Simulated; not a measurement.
## Geometry relaxation of Ta2Si

Ta2Si (I4/mcm, 12 atoms in the cell), computed with DFT PBE, scalar-relativistic, plane waves, PAW, no spin polarisation.

The structure derives from a Materials Project entry. It belongs to a series of runs on one base structure; here: 0 of 8 Ta sites taken by Nb, cell and atoms relaxed. Figures and captions count atoms from 1; the log counts them from 0 in places.

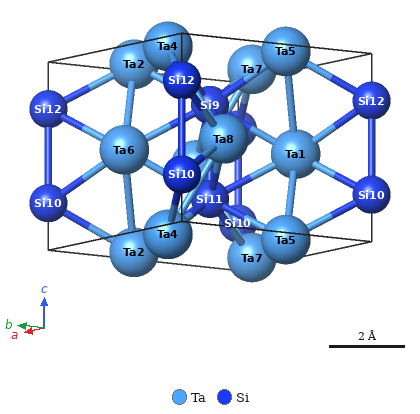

The starting structure (ball-and-stick view of the cell of the calculation, set on other vectors, seen at an oblique angle; atoms are numbered from 1 in the order of the input). Near neighbours in the crystal (not all of them lie inside the picture): Ta has 4 Si at 2.64 Å and 3 Ta at 2.86 to 2.96 Å; Si has 2 Si at 2.54 Å and 8 Ta at 2.64 Å.

### Input
```yaml
crystal:
  lattice:
    - [0.0, 0.0, 5.0825111158]
    - [6.192659529, 0.0, 0.0]
    - [0.0, 6.192659529, 0.0]
  atoms:
    - { symbol: Ta, position: [0.5, 0.3366840745, 0.1633159255] }
    - { symbol: Ta, position: [1.0, 0.8366840745, 0.6633159255] }
    - { symbol: Ta, position: [0.5, 0.8366840745, 0.3366840745] }
    - { symbol: Ta, position: [0.0, 0.3366840745, 0.8366840745] }
    - { symbol: Ta, position: [0.0, 0.1633159255, 0.3366840745] }
    - { symbol: Ta, position: [0.5, 0.6633159255, 0.8366840745] }
    - { symbol: Ta, position: [0.0, 0.6633159255, 0.1633159255] }
    - { symbol: Ta, position: [0.5, 0.1633159255, 0.6633159255] }
    - { symbol: Si, position: [0.75, 0.5, 0.5] }
    - { symbol: Si, position: [0.25, 0.0, 0.0] }
    - { symbol: Si, position: [0.25, 0.5, 0.5] }
    - { symbol: Si, position: [0.75, 0.0, 0.0] }
basis:
  ecutwfc: 420
kpoints:
  mp_grid: { grid: [8, 6, 6] }
hamiltonian:
  xc: pbe
scf:
  occupations: { method: gaussian, width: 0.1 }
output:
  forces: true
  stress: true
  eigenvalues: true
relax:
  adjacent_minimum: "off"
  f_tol: 0.015
  max_steps: 60
  cell: { stress_tol: 0.15 }
```

Launch command:
```bash
dft run input.yaml --threads 2 --pin off --max-ram 5120MiB --backend cpu --events-out ev --progress --plain --runs-dir out
```

### The program's output
```
Engine: dft, aarch64-unknown-linux-gnu
Pseudopotentials: kind: paw
Pseudopotential: Ta, paw, valence charge 13, recommended cutoff 420 eV (normal), Ta.paw
Pseudopotential: Si, paw, valence charge 4, recommended cutoff 420 eV (normal), Si.paw
Functional definition: PBE
  parameter kappa = 0.804
  parameter beta = 0.06672455060314922
  exchange = pbe_x(kappa = kappa, mu = beta*pi^2/3)
  correlation = pbe_c(beta = beta)
Crystal: 12 atoms, lattice volume = 194.909 Å³
Basis set: ecut = 420 eV, 3853 PW (Γ), exchange–correlation on 72×90×90 points (8 copies of the dense FFT grid, shifted against one another)
Bands: 72, of which v1, the nominal top of the filled ones, is band 60 counted from 1 (59 counted from 0)
Symmetry: 32 space group operations
Space group: I4/mcm (ITA 140), of the structure as read, at distance tolerance 5.8e-5 Å
k-points: 50 of 288
Non-local potential: Ta, projectors of the file, l = 0: 3, l = 1: 2, l = 2: 2, l = 3: 1
Non-local potential: Si, projectors of the file, l = 0: 2, l = 1: 2, l = 2: 2
PAW form: soft (Blöchl's): semilocal exchange-correlation on the pseudo side does not see the compensation charge
PAW one-centre angular grid: Ta, 590 points (default); XC on 64 Gauss nodes
PAW one-centre angular grid: Si, 110 points (default); XC on 64 Gauss nodes
Initial density: superposition of atomic densities (neutral atoms: chi_scale 0, normalization atom), corrected by the library's trained network
Initial wavefunctions: pseudopotential atomic-orbital guess
Functional: x = pbe(κ = 0.804, μ = 0.2195149727645171), c = pbe(β = 0.06672455060314922)
SCF iter   1: F=—  HF=-82007.997469 eV  |F-HF|=—  |Δ(HF+E_count)|=         —  Δρ=3.09e-3  dr2=1.51e-2  ethr=1.77e-3  ⟨swp⟩=6.1  Hψ=14673  notcnv=0
preconditioner: auto → Kerker (q_TF=auto, 2.516 Å⁻¹)  [metal: Δε(μ)=0.010 eV  Ē_g=5.406 eV  σ=0.100 eV  W_gap=0.06  n_scr=48 (ndim 8)  ℏωp=19.9 eV  f_vac=0.000  D(μ)=7.61/eV (n_scr^D=64)]
SCF iter   2: F=—  HF=-82007.995416 eV  |F-HF|=—  |Δ(HF+E_count)|=   2.05e-3  Δρ=1.92e-3  dr2=6.69e-3  ethr=1.26e-5  ⟨swp⟩=2.0  Hψ=6774  notcnv=0
SCF iter   3: F=—  HF=-82007.994859 eV  |F-HF|=—  |Δ(HF+E_count)|=   5.57e-4  Δρ=3.15e-4  dr2=3.07e-4  ethr=5.58e-6  ⟨swp⟩=2.0  Hψ=4734  notcnv=0
SCF iter   4: F=—  HF=-82007.994818 eV  |F-HF|=—  |Δ(HF+E_count)|=   4.11e-5  Δρ=1.37e-4  dr2=5.22e-5  ethr=2.56e-7  ⟨swp⟩=2.0  Hψ=4676  notcnv=0
SCF iter   5: F=—  HF=-82007.994775 eV  |F-HF|=—  |Δ(HF+E_count)|=   4.23e-5  Δρ=1.50e-5  dr2=4.63e-7  ethr=4.35e-8  ⟨swp⟩=2.0  Hψ=4793  notcnv=0
SCF iter   6: F=-82007.994775 eV  HF=-82007.994775 eV  |F-HF|=8.15e-10  |Δ(HF+E_count)|=   2.84e-8  Δρ=2.25e-6  dr2=6.44e-9  ethr=8.33e-11  ⟨swp⟩=10.9  Hψ=15153  notcnv=0
SCF 1 converged in 6 iterations: F = -82007.994775 eV  dr2 = 6.44e-9
  greatest PAW one-centre occupation: 0.999 electrons in one spin orbital (limit 2), on the Ta atom at site 7 (counted from 0), in its partial waves of l = 0
relax step   1: F+E_penalty+E_count = -82007.99477519 eV  Δ(F+E_penalty+E_count) = +0.000e0 eV  max|allowed force component| = 2.390e-3 eV/Å  Δτ_max = 0.0000 Å  P = +0.005 GPa  Ω = 194.909 Å³  (6 SCF iters, dr2 threshold 1.00e-7 eV, accepted)
Initial density: handed on by an earlier stage of this run
Initial wavefunctions: pseudopotential atomic-orbital guess (no wavefunctions were taken with the density)
iter 1 solved again at ethr=2.33e-7 eV; its pass at ethr=3.10e-3 eV (dr2=2.79e-4 eV) is discarded
SCF iter   1: F=—  HF=-82007.994795 eV  |F-HF|=—  |Δ(HF+E_count)|=         —  Δρ=2.47e-6  dr2=6.52e-9  ethr=2.33e-7  ⟨swp⟩=3.2  Hψ=23445  notcnv=0
eigensolver tolerance schedule: the retry pair's looser diagonalisation over-reported the residual by 42875.89 of it (diagonalisation noise at an unbounded share of the residual, at the tolerance the schedule requests for it); recorded, not acted on — ethr = c·dr2/N_el stays at c = 1.0e-1
preconditioner: auto → Kerker (q_TF=auto, 2.516 Å⁻¹)  [metal: Δε(μ)=0.012 eV  Ē_g=5.396 eV  σ=0.100 eV  W_gap=0.07  n_scr=48 (ndim 8)  ℏωp=19.9 eV  f_vac=0.000  D(μ)=7.66/eV (n_scr^D=64)]
SCF iter   2: F=—  HF=-82007.994775 eV  |F-HF|=—  |Δ(HF+E_count)|=   1.95e-5  Δρ=1.48e-6  dr2=3.17e-9  ethr=5.43e-12  ⟨swp⟩=4.0  Hψ=10746  notcnv=0
SCF iter   3: F=-82007.994775 eV  HF=-82007.994775 eV  |F-HF|=7.28e-11  |Δ(HF+E_count)|=  2.33e-10  Δρ=5.48e-7  dr2=4.85e-10  ethr=1.00e-12  ⟨swp⟩=5.2  Hψ=13659  notcnv=0
SCF 2 converged in 3 iterations: F = -82007.994775 eV  dr2 = 4.85e-10
relax step   2: F+E_penalty+E_count = -82007.99477519 eV  Δ(F+E_penalty+E_count) = -6.548e-10 eV  max|allowed force component| = 2.399e-3 eV/Å  Δτ_max = 0.0000 Å  P = +0.005 GPa  Ω = 194.909 Å³  stress off target by 6.67e-2 GPa  SCF on the basis re-selected at this cell (its energy is not comparable with the rows above)  (3 SCF iters)
```

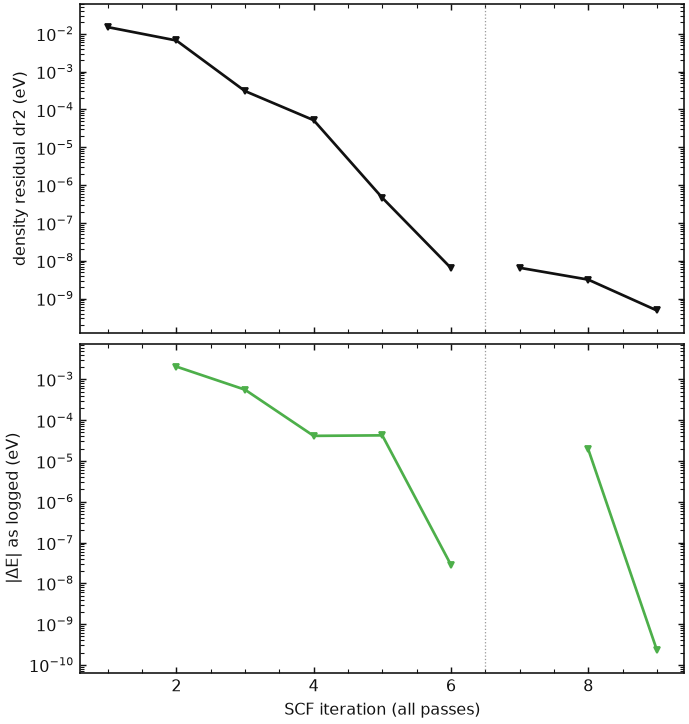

Convergence of the self-consistent field: density residual dr2 and size of the energy change against the SCF iteration. The dotted lines part the SCF passes of the relaxation: geometry steps, rejected trials and re-solves on a re-selected basis. The passes take 6 and 3 iterations.

```
basis re-selected at this cell: Δ(F+E_penalty+E_count) = -6.548e-10 eV, ΔP = +0.000 GPa vs the last step (what re-selecting the basis moved, of the pressure what is left beyond the Pulay correction that the steps carried, after the strain that the cell walked since its last selection, with what the two solves' SCF thresholds leave and, on support functions, any second-order correction that the steps lacked; it is no measure of the basis error at this ecutwfc). This SCF's stress stands 6.67e-2 GPa from its target on what of the cell is left free (relax.cell.stress_tol is 1.50e-1 GPa) and its largest allowed force component is 2.40e-3 eV/Å (relax.f_tol is 1.50e-2 eV/Å): within both
SCF converged after 3 iterations
Free energy (F): -82007.994775 eV
Harris-Foulkes:  -82007.994775 eV  (|F-HF|=7.28e-11)
Internal energy: -82007.956476 eV  (E = F + TS)
E sigma→0 (E₀):  -82007.975626 eV
Entropy (-TS):   -0.038299 eV (-3.192 meV/atom)
Fermi energy:    17.333882 eV
--- Per-component energies (eV) ---
  E_band       = -864.483228
  E_kinetic    = 3102.016048
  E_local      = -5029.719245  (includes V_loc(G=0)·N_el)
  E_nonlocal   = 215.329963
  E_hartree    = 1797.276007
  E_xc         = -1977.832399
  E_vxc        = -1831.886047  (∫ρ·V_xc dr)
  E_paw        = -69224.344653  (= ΣΔE_a)
  E_vpaw       = -914.777136  (= ΣTr[D̂ρ^β])
  E_aug_tail   = 0.001156  (compensation charges beyond the density's cutoff)
  E_ewald      = -10890.683354
  E_smearing   = -0.038299  (= −TS)
  E_closure    = 0.000000  (closes the sum)
  Σ components = -82007.994775   (vs F -82007.994775, Δ=0.00e0)
--- Forces (eV/Å), atoms counted from 1 ---
  atom   1  Ta     0.00239872    -0.00239872     0.00000000
  atom   2  Ta     0.00239872    -0.00239872    -0.00000000
  atom   3  Ta     0.00239872     0.00239872    -0.00000000
  atom   4  Ta     0.00239872     0.00239872    -0.00000000
  atom   5  Ta    -0.00239872     0.00239872     0.00000000
  atom   6  Ta    -0.00239872     0.00239872    -0.00000000
  atom   7  Ta    -0.00239872    -0.00239872     0.00000000
  atom   8  Ta    -0.00239872    -0.00239872     0.00000000
  atom   9  Si     0.00000000    -0.00000000     0.00000000
  atom  10  Si     0.00000000    -0.00000000     0.00000000
  atom  11  Si    -0.00000000    -0.00000000    -0.00000000
  atom  12  Si    -0.00000000    -0.00000000    -0.00000000
  max |Σ_I F_I| component: 1.23e-17 eV/Å
--- Stress (GPa, compression-positive) ---
       -0.025257       0.000000       0.000000
        0.000000      -0.025257      -0.000000
        0.000000      -0.000000       0.066670
  P = ⅓ Tr σ = 0.0054 GPa (0.054 kbar)
--- Band table (eV; the first three rows and the last of 50) ---
  k-point 0: bands = ["-50.4961", "-50.4605", "-50.4538", "-50.4538", "-50.4464", "-50.4446", "-50.4210", "-50.4210", "-17.3380", "-17.2964", "-17.1914", "-17.1914", "-17.1853", "-17.1763", "-17.1374", "-17.1374", "-17.1056", "-17.1056", "-17.1040", "-17.1015", "-17.0214", "-16.9963", "-16.9597", "-16.8966", "-16.8767", "-16.7436", "-16.7436", "-16.7174", "-16.7174", "-16.6451", "-16.6185", "-16.6185", "5.3632", "7.3701", "9.9089", "10.2271", "11.0463", "11.0463", "11.5323", "12.3922", "12.6076", "13.0950", "13.0950", "13.7420", "13.7420", "14.0770", "14.7908", "14.7908", "14.8563", "14.8563", "14.8810", "15.1160", "15.3408", "15.9165", "16.3021", "16.3234", "16.3615", "16.3615", "17.1358", "17.5403", "17.5475", "17.5893", "18.0465", "18.0465", "18.2327", "18.6555", "18.6555", "18.8947", "18.8947", "19.0012", "19.9627", "20.7230"]
  k-point 1: bands = ["-50.4942", "-50.4610", "-50.4604", "-50.4554", "-50.4419", "-50.4403", "-50.4222", "-50.4217", "-17.3279", "-17.2890", "-17.2112", "-17.2101", "-17.1885", "-17.1578", "-17.1449", "-17.1308", "-17.1198", "-17.0922", "-17.0911", "-17.0754", "-17.0310", "-17.0030", "-16.9685", "-16.9118", "-16.8591", "-16.7419", "-16.7319", "-16.7247", "-16.7107", "-16.6488", "-16.6318", "-16.6248", "5.4769", "7.2055", "9.9830", "10.3254", "11.0690", "11.1877", "11.3447", "12.0913", "12.1157", "13.2093", "13.7032", "13.8035", "13.9360", "14.1962", "14.5594", "14.7096", "14.7718", "14.8891", "14.9509", "15.1082", "15.3767", "15.6952", "15.8347", "15.9820", "16.4056", "16.8965", "17.1982", "17.2859", "17.5607", "17.6009", "18.1272", "18.1567", "18.3363", "18.5312", "18.5511", "19.2430", "19.3127", "19.4127", "19.7591", "19.9283"]
  k-point 2: bands = ["-50.4890", "-50.4712", "-50.4601", "-50.4577", "-50.4365", "-50.4332", "-50.4256", "-50.4239", "-17.2990", "-17.2775", "-17.2431", "-17.2084", "-17.2040", "-17.1798", "-17.1526", "-17.1122", "-17.0980", "-17.0859", "-17.0626", "-17.0552", "-17.0308", "-17.0071", "-16.9936", "-16.9545", "-16.8205", "-16.7461", "-16.7320", "-16.7034", "-16.6945", "-16.6659", "-16.6594", "-16.6428", "5.7987", "6.7864", "10.1984", "10.6055", "10.9460", "11.1465", "11.5593", "11.6044", "11.6277", "12.9328", "13.9768", "14.3196", "14.3362", "14.4854", "14.4878", "14.4975", "14.7505", "15.0669", "15.0898", "15.0899", "15.2141", "15.2584", "15.3971", "15.5999", "16.6481", "16.7567", "17.1351", "17.5539", "17.5810", "17.6289", "17.7623", "17.9625", "18.2665", "18.5078", "19.4088", "19.4886", "19.7290", "19.8773", "20.0063", "20.0694"]
  k-point 49: bands = ["-50.4619", "-50.4619", "-50.4619", "-50.4619", "-50.4375", "-50.4375", "-50.4375", "-50.4375", "-17.2077", "-17.2077", "-17.2077", "-17.2077", "-17.2043", "-17.2043", "-17.2043", "-17.2043", "-17.0825", "-17.0825", "-17.0825", "-17.0825", "-16.9306", "-16.9306", "-16.9306", "-16.9306", "-16.8530", "-16.8530", "-16.8530", "-16.8530", "-16.6308", "-16.6308", "-16.6308", "-16.6308", "7.6086", "7.6086", "7.6086", "7.6086", "11.6398", "11.6398", "11.6398", "11.6398", "13.8169", "13.8169", "13.8169", "13.8169", "14.5932", "14.5932", "14.5932", "14.5932", "15.2245", "15.2245", "15.2245", "15.2245", "15.4621", "15.4621", "15.4621", "15.4621", "16.2464", "16.2464", "16.2464", "16.2464", "18.0857", "18.0857", "18.0857", "18.0857", "19.1283", "19.1283", "19.1283", "19.1283", "20.1607", "20.1607", "20.1607", "20.1607"]
--- Relaxed structure (1 steps of the walk, 1 accepted, 1 SCFs on fresh bases) ---
  F+E_penalty+E_count = -82007.99477519 eV   max|allowed force component| = 2.399e-3 eV/Å   (the final SCF, on the basis selected at the relaxed cell)
  cell:  # Å, volume = 194.9094 Å³
    - [0.0, 0.0, 5.0825111158]
    - [6.192659529, 0.0, 0.0]
    - [0.0, 6.192659529, 0.0]
  atoms:
    - { symbol: Ta, position: [0.5, 0.33668407449999993, 0.1633159255] }
    - { symbol: Ta, position: [1.0, 0.8366840745, 0.6633159254999998] }
    - { symbol: Ta, position: [0.5, 0.8366840745, 0.33668407449999993] }
    - { symbol: Ta, position: [0.0, 0.33668407449999993, 0.8366840745] }
    - { symbol: Ta, position: [0.0, 0.1633159255, 0.33668407449999993] }
    - { symbol: Ta, position: [0.5, 0.6633159254999998, 0.8366840745] }
    - { symbol: Ta, position: [0.0, 0.6633159254999998, 0.1633159255] }
    - { symbol: Ta, position: [0.5, 0.1633159255, 0.6633159254999998] }
    - { symbol: Si, position: [0.75, 0.49999999999999994, 0.49999999999999994] }
    - { symbol: Si, position: [0.25, 0.0, 0.0] }
    - { symbol: Si, position: [0.25, 0.49999999999999994, 0.49999999999999994] }
    - { symbol: Si, position: [0.75, 0.0, 0.0] }
```

### Trajectory as extended XYZ (Å, eV, eV/Å), 2 frames, from step=1 to step=2
```
12
Lattice="0.0000 0.0000 5.0825 6.1927 0.0000 0.0000 0.0000 6.1927 0.0000" Properties=species:S:1:pos:R:3:forces:R:3 step=1 energy=-82007.99477 pressure_GPa=0.01
Ta    2.0850    1.0114    2.5413    0.0024  -0.0024   0.0000
Ta    5.1813    4.1077    5.0825    0.0024  -0.0024   0.0000
Ta    5.1813    2.0850    2.5413    0.0024   0.0024   0.0000
Ta    2.0850    5.1813    0.0000    0.0024   0.0024   0.0000
Ta    1.0114    2.0850    0.0000   -0.0024   0.0024   0.0000
Ta    4.1077    5.1813    2.5413   -0.0024   0.0024   0.0000
Ta    4.1077    1.0114    0.0000   -0.0024  -0.0024   0.0000
Ta    1.0114    4.1077    2.5413   -0.0024  -0.0024   0.0000
Si    3.0963    3.0963    3.8119    0.0000   0.0000   0.0000
Si    0.0000    0.0000    1.2706    0.0000   0.0000   0.0000
Si    3.0963    3.0963    1.2706    0.0000   0.0000   0.0000
Si    0.0000    0.0000    3.8119    0.0000   0.0000   0.0000
12
Lattice="0.0000 0.0000 5.0825 6.1927 0.0000 0.0000 0.0000 6.1927 0.0000" Properties=species:S:1:pos:R:3:forces:R:3 step=2 energy=-82007.99477 pressure_GPa=0.01
Ta    2.0850    1.0114    2.5413    0.0024  -0.0024   0.0000
Ta    5.1813    4.1077    5.0825    0.0024  -0.0024   0.0000
Ta    5.1813    2.0850    2.5413    0.0024   0.0024   0.0000
Ta    2.0850    5.1813    0.0000    0.0024   0.0024   0.0000
Ta    1.0114    2.0850    0.0000   -0.0024   0.0024   0.0000
Ta    4.1077    5.1813    2.5413   -0.0024   0.0024   0.0000
Ta    4.1077    1.0114    0.0000   -0.0024  -0.0024   0.0000
Ta    1.0114    4.1077    2.5413   -0.0024  -0.0024   0.0000
Si    3.0963    3.0963    3.8119    0.0000   0.0000   0.0000
Si    0.0000    0.0000    1.2706    0.0000   0.0000   0.0000
Si    3.0963    3.0963    1.2706    0.0000   0.0000   0.0000
Si    0.0000    0.0000    3.8119    0.0000   0.0000   0.0000
```

### Results in brief

```csv
quantity,value
outcome,converged
space group (tolerance 0.01 Å),I4/mcm (140)
electrons treated,120
free energy,−82007.9948 eV
Fermi energy,17.334 eV
gap on the k-point mesh,none (metallic)
pressure,0.01 GPa
final volume,194.91 Å³
largest force (length of the vector) at the end,0.003 eV/Å
final cell,"a = 5.083 Å, b = 6.193 Å, c = 6.193 Å, α = 90.00°, β = 90.00°, γ = 90.00°"
hardware,"2 threads of Arm Neoverse V1, 24 GiB of memory available, shared host"
wall time,52 s (CPU time 1.7 min)
peak memory,0.82 GiB
```

### Notes

Spin–orbit coupling is left out, which matters for Ta.
